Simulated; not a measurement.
# AlH3 (R-3c):V_Al, thermodynamic levels from a 64-atom cell, part 2 of 2

Charge states of V_Al in AlH3 (R-3c), set against the band edges. Model: a cell of 64 host atoms with 1 Al taken out.

Place-levels on PBEsol runs: charge-transition levels and formation energies with image-charge correction and potential alignment at the atomic sites.

So far: The starting structure; Charge states; Levels against the band edges, PBEsol.

**3. Levels against the band edges, PBEsol (continued)**

Levels between the charges placed, in eV above the valence top:

```csv
,gap (eV),(+1/0),(0/−1),(−1/−2),(−2/−3)
PBEsol,2.33,2.43,2.16,2.33,3.88
```

Corrections by state:

```
charge  moment (μB)  image terms and alignment (eV)  band filling (eV)                                  ε used  over the lowest of its charge, as the program ranks them, band filling apart (eV)
    +1          0.0                          -0.153                  -  principal values (11.61, 11.61, 14.44)                                                                              0.000
     0          1.0                           0.000             -0.589                                       -                                                                              0.000
    −1          0.0                           0.585                  -  principal values (11.61, 11.61, 14.44)                                                                              0.000
    −2          1.0                           1.228             -1.123  principal values (11.61, 11.61, 14.44)                                                                              0.000
    −3          0.0                           3.062                  -  principal values (11.61, 11.61, 14.44)                                                                              0.000
    +1          2.0                           0.052                  -  principal values (11.61, 11.61, 14.44)                                                                              2.278
     0          3.0                           0.000                  -                                       -                                                                              2.098
    −1          2.0                           0.381                  -  principal values (11.61, 11.61, 14.44)                                                                              1.760
```

From the program's caveats on the states, each cut to its opening words:

- charge +1, −1, −2 (1 μB), −3, +1 (2 μB), −1 (2 μB): how wide its charge is, is not read beside other atoms or cores, and a band state would take no correction
- charge +1, −2 (1 μB), −3: its alignment with the host at atomic sites is doubtful: the bonds of the host's hydrogens, which are not read, differ in the charged cell from the host's by [...]
- charge +1: the host's ions (past the first shell or, of a walk that freed a part, those that it held) aren't shown at rest: they stand up to 0.349 Å off their sites, 1.65 [...]
- charge +1: its sublattices stand up to 0.0746 Å off the host's, which by the two runs' forces adds about +0.01 eV to its energy against the host's, and moves the band [...]
- charge +1: its displacements don't fall off away from the defect: farther atoms stand 0.077 Å off the host's places
- charge 0 (1 μB): a band-filling correction moves a carrier to the host's band edge, which changes its energy by -0.589 eV
- charge 0 (1 μB): its alignment with the host at atomic sites is doubtful: the mean over the far sites moves by +0.0630 eV from their farther parts to their nearer, more than [...]
- charge 0 (1 μB): its sublattices stand up to 0.0431 Å off the host's, which by the two runs' forces adds about -0.02 eV to its energy against the host's, and moves the band [...]
- charge 0 (1 μB), −2 (1 μB): its displacements don't fall off away from the defect: farther atoms stand 0.078 Å off the host's places
- charge 0 (1 μB): its moments are held at its close (magnetization.spin_locking), by a field of 0.083 eV a Bohr magneton, and its energy and levels are of the state that this [...]
- charge −1: the host's ions (past the first shell or, of a walk that freed a part, those that it held) aren't shown at rest: they stand up to 0.304 Å off their sites, 0.54 [...]
- charge −1: its sublattices stand up to 0.0422 Å off the host's, which by the two runs' forces adds about -0.02 eV to its energy against the host's, and moves the band [...]
- charge −1: its displacements don't fall off away from the defect: farther atoms stand 0.063 Å off the host's places
- charge −2 (1 μB): a band-filling correction moves a carrier to the host's band edge, which changes its energy by -1.123 eV

The host's formation energy from the elements is -0.029 eV per atom; it sets how far the chemical potentials can move.

Limit set by the element alone; other compounds of these elements are not counted. Chemical potentials from the elements' reference states: Al 0.00 eV, H -0.04 eV. Formation energy by charge state (Al-rich; gap 2.33 eV):

```
charge  at valence top (eV)  at conduction bottom (eV)  correction included (eV)
    +1                 0.64                       2.97                     -0.15
     0                 3.07                       3.07                     -0.59
    −1                 5.23                       2.90                      0.59
    −2                 7.56                       2.91                      0.11
    −3                11.44                       4.46                      3.06
```

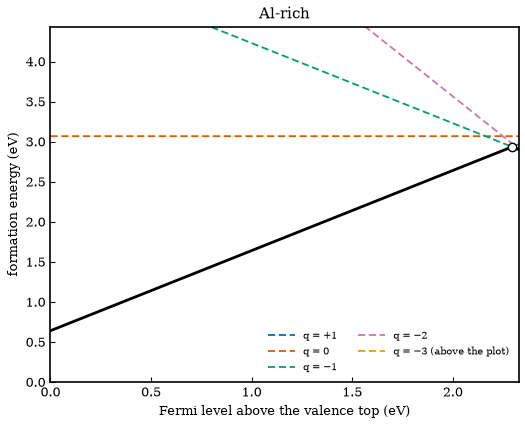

Formation energy against Fermi level; the thick line follows the lowest charge state and circles mark the transition levels.

Limit set by the element alone; other compounds of these elements are not counted. Chemical potentials from the elements' reference states: H 0.00 eV, Al -0.12 eV. Formation energies (H-rich), with the Fermi level at the valence top and at the conduction bottom (gap 2.33 eV):

```csv
charge,at valence top (eV),at conduction bottom (eV),correction included (eV)
+1,0.52,2.85,-0.15
0,2.95,2.95,-0.59
−1,5.11,2.78,0.59
−2,7.45,2.79,0.11
−3,11.33,4.34,3.06
```

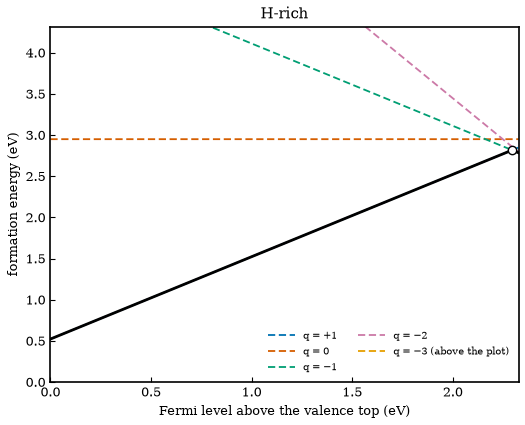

Formation energy against Fermi level; the thick line follows the lowest charge state and circles mark the transition levels.

Charge transition levels, in eV, zero at the valence-band top of the host:

```
      conduction bottom  valence top
V_Al               2.33         0.00
```

|  | level | energy (eV) |
| --- | --- | --- |
| V_Al | (+1/−1) | 2.29 |
| V_Al | (−1/−2) | 2.33 |

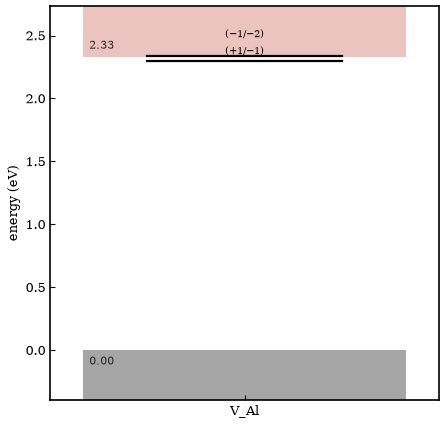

Charge transition levels. Shaded: valence and conduction bands.

**4. What a wrong or other choice does**

The levels are placed again with one choice changed, to see how much they rest on it.

levels.try1.yaml is levels.point.yaml with these lines changed:

```diff
+epsilon: 500.0
+static_epsilon: 500.0
```

On the command line:

```sh
$ dft place-levels levels.try1.yaml -- --threads 2 --pin off --max-ram 3768MiB
```

The log of the run:

```text
[...]
formation energy of charge +1: +0.498 eV with the Fermi level at the valence edge
formation energy of charge 0: +2.926 eV with the Fermi level at the valence edge
formation energy of charge -1: +5.087 eV with the Fermi level at the valence edge
formation energy of charge -2: +7.422 eV with the Fermi level at the valence edge
formation energy of charge -3: +10.159 eV with the Fermi level at the valence edge
  edges by pbesol, gap 2.327 eV; the host is sampled to repeats of 17.38 Å
[... the lines on each state left out ...]
```

The change: a very large dielectric constant, which removes the point-charge term and changes the alignment.

Levels in eV above the valence top; the changed ones are not the defect's:

|  | gap (eV) | (+1/0) | (0/−1) | (−1/−2) | (−2/−3) |
| --- | --- | --- | --- | --- | --- |
| changed | 2.33 | 2.43 | 2.16 | 2.33 | 2.74 |
| as set up | 2.33 | 2.43 | 2.16 | 2.33 | 3.88 |

The largest shift is 1.14 eV, band-filling terms included.

**5. Outcome**

```
gap of the host                                                          : 2.33 eV (PBEsol)
level (plus 1/0)                                                         : 2.43 eV above the valence top, past the conduction bottom, not a change between lowest states (3.02 eV above the valence top without the band-filling term)
level (0/minus 1)                                                        : 2.16 eV above the valence top, not a change between lowest states (1.57 eV above the valence top without the band-filling term)
level (minus 1/minus 2)                                                  : 2.33 eV above the valence top, past the conduction bottom (3.46 eV above the valence top without the band-filling term)
level (minus 2/minus 3)                                                  : 3.88 eV above the valence top, past the conduction bottom (2.76 eV above the valence top without the band-filling term)
level (plus 1/minus 1)                                                   : 2.29 eV above the valence top
lowest of the charges placed, just above the valence top (0.02 eV)       : +1
lowest of the charges placed, just below the conduction bottom (0.02 eV) : −1
lowest formation energy at mid-gap of the charges run, Al-rich           : 1.80 eV
lowest formation energy at mid-gap of the charges run, H-rich            : 1.69 eV
```

What this shows: Of the charges placed (−3, −2, −1, 0 and +1), the lowest changes at 2.29 eV (+1/−1) above the valence top, in a gap of 2.33 eV. (+1/−1) lies nearer to a band edge than the share of the finite-size correction in it (0.37 eV), and that correction holds for a localised charge alone. (+1/−1) passes over charge 0, which lies 0.13 eV above the two there; a lower structure or spin state of it, if missed, would change that. Charges above +1 were not placed, so these runs say nothing of levels that involve them. States placed: +1 at 0 μB and 2 μB; 0 at 1 μB and 3 μB; −1 at 0 μB and 2 μB; −2 at 1 μB; −3 at 0 μB. Other spin states or structures, where not listed, weren't placed. The program finds carriers beyond a band edge of the host and adds a band-filling term at charge −2 (-1.12 eV) and 0 (-0.59 eV); steps to such a charge show no bound level, and a defect level inside a band would be read the same way. Corrections reach 3.1 eV, so the cell is small for these charges and their levels are rough. The program doubts the alignment of potentials for at least one state, a sign that the cell is small. Limits: the images are only 8.7 Å apart; PBEsol makes the gap too small and tends to spread out bound carriers; force components of up to 0.31 eV/Å remain in a run at the final settings.

Measured cost of this study's runs, whether or not they are used above, all on 2 threads of Arm Neoverse V1, shared host:

| run | level | formula | atoms | charge | k-mesh | cutoff | runs | wall time |
| --- | --- | --- | --- | --- | --- | --- | --- | --- |
| cell relaxation | PBEsol | AlH3 | 8 | 0 | 8×8×8 | 420 eV | 1 | 7 s |
| DFPT phonons | PBEsol | AlH3 | 8 | 0 | 7×7×7 | 420 eV | 1 | 45 s |
| relaxation of atoms | PBEsol | Al5H16 | 63 | -3 to +1 | 1×1×1 | 420 eV | 3 | 14 to 60 s each |
| relaxation of atoms | PBEsol, spin-polarised | Al5H16 | 63 | -2 to +1 | 1×1×1 | 420 eV | 5 | 2.6 to 4.3 min each |
| relaxation of atoms and bands | PBEsol | AlH3 | 8 | 0 | 2×2×2 | 420 eV | 1 | 2.9 s |
| SCF, from a saved state | PBEsol | Al5H16 | 63 | -3 to +1 | 2×2×2 | 420 eV | 3 | 24 to 26 s each |
| SCF and fields at the nuclei, from a saved state | PBEsol, spin-polarised | Al5H16 | 63 | -2 to +1 | 2×2×2 | 420 eV | 5 | 62 to 69 s each |
| SCF and bands | PBEsol | AlH3 | 8 | 0 | 4×4×4 | 420 eV | 1 | 2.5 s |
| place-levels (post-processing) | PBEsol | Al5H16 | 63 | 0 | – | – | 1 | 0.44 s |
| place-levels (post-processing) (altered settings) | PBEsol | Al5H16 | 63 | 0 | – | – | 1 | 0.42 s |

Each time is that of one step. Some steps read the files of earlier runs, which need not all be listed here.

[Logs are printed without paths, hosts, clocks, repeated set-up lines and the standing remarks that a program may print on its own settings, such as how far it seeks lower states.]

[Hosts, paths, dates, database ids (printed as entryN), source tags and the programs' standing remarks are cut or masked in the printed files.]

[Where a table of states has a column of steps, it counts the stored structures, which are thinned; the runs took as many ionic steps or more.]

[A defect's name tells the site on which it was built; relaxed atoms can leave that site.]

[For some hosts the program warned that the k-mesh of the response run may be too coarse for force constants and the static dielectric constant; such warnings are not shown here.]
